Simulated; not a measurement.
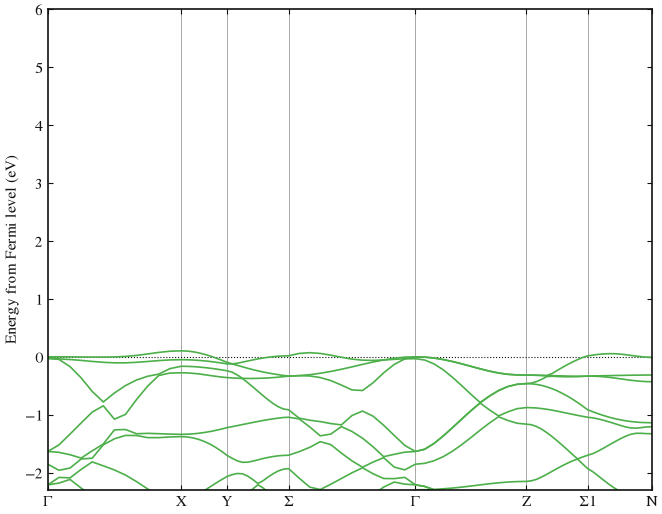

Band structure. Energies are counted from the Fermi level. The path runs straight from each named point to the next.

What lattice type does the k path imply?

A body-centred tetragonal lattice: the path Γ–X–Y–Σ–Γ–Z–Σ1–N runs through the special points of its Brillouin zone.

System: CaF₃, space group I4/mmm, 4 atoms in the primitive cell.

Space group I4/mmm (No. 139). a = 3.799 Å, b = 3.799 Å, c = 6.445 Å, α = 90.00°, β = 90.00°, γ = 90.00°
```csv
atom,site,symmetry,x,y,z
Ca,2a,4/mmm,0.0000,0.0000,0.0000
F,2b,4/mmm,0.5000,0.5000,0.0000
F,4d,-4m2,0.5000,0.0000,0.2500
```

r2SCAN, all-electron LAPW, no spin polarisation, no spin-orbit coupling, 10×10×10 k mesh, Fermi-Dirac smearing of 0.05 eV.

Does this material conduct, going by its bands?

A metal: bands cross the Fermi level along this path.

An odd number of electrons without spin polarisation forces a metal. The cell is at −3 GPa in this functional. The cell comes from a database of computed structures, and whether it is the stable form of this composition wasn't checked. Bands are joined in order of energy, so crossings between the computed points show as kinks or gaps. In reduced coordinates of the cell that was run, X is (0, 0, 0.5), Y is (−0.174, 0.174, 0.5), Σ is (−0.337, 0.337, 0.337), Z is (0.5, 0.5, −0.5), Σ1 is (0.337, 0.663, −0.337) and N is (0, 0.5, 0).

The r2SCAN band structure behind this (4 atoms in its input) took 21 s of wall time on 2 threads of Arm Neoverse V2, with a peak memory of 0.54 GiB. Command: `dft run input.yaml --threads 2 --pin off --max-ram 8192MiB --backend cpu --events-out ev --progress --plain --runs-dir out`. The host was shared, so the time is rough. The program was a development build.
